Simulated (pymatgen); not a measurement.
# From the angles of a powder pattern to the lattice

The plot shows the powder lines of a cubic crystal, for X-rays of 0.7749 Å. The first six lines stand at 2θ = 15.81°, 18.27°, 25.96°, 30.54°, 31.93° and 37.03°. What is the lattice, and how long is the edge of its cell?

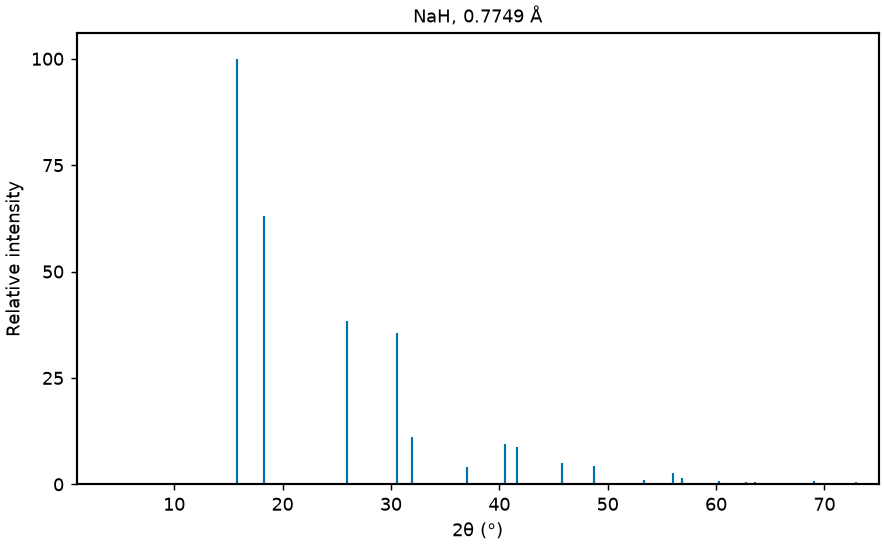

## Working

For a cubic cell sin² θ = λ²(h² + k² + l²)/(4a²), so the values of sin² θ stand to each other as sums of three squares. Divided by the first they become whole only when multiplied by 3:

| 2θ (°) | sin² θ | ratio to the first | × 3 | hkl | a (Å) |
| --- | --- | --- | --- | --- | --- |
| 15.81 | 0.01891 | 1.000 | 3 | 111 | 4.880 |
| 18.27 | 0.02521 | 1.333 | 4 | 200 | 4.881 |
| 25.96 | 0.05045 | 2.667 | 8 | 220 | 4.879 |
| 30.54 | 0.06936 | 3.667 | 11 | 311 | 4.879 |
| 31.93 | 0.07565 | 4.000 | 12 | 222 | 4.880 |
| 37.03 | 0.10084 | 5.331 | 16 | 400 | 4.880 |

The sums 3, 4, 8, 11, 12, 16 belong to indices that are all even or all odd ((111), (200), (220), (311), (222), (400)), which marks a face-centred lattice. Each line then gives a = λ√(h² + k² + l²)/(2 sin θ); the mean is 4.880 Å. The lines were computed for NaH (space group Fm3̄m) with a = 4.880 Å. Lines under 0.5 % of the strongest are left out.

Cost of the run (pymatgen, X-ray powder pattern, NaH): 1.5 s of wall time on 1 thread of Arm Neoverse V1, shared host.
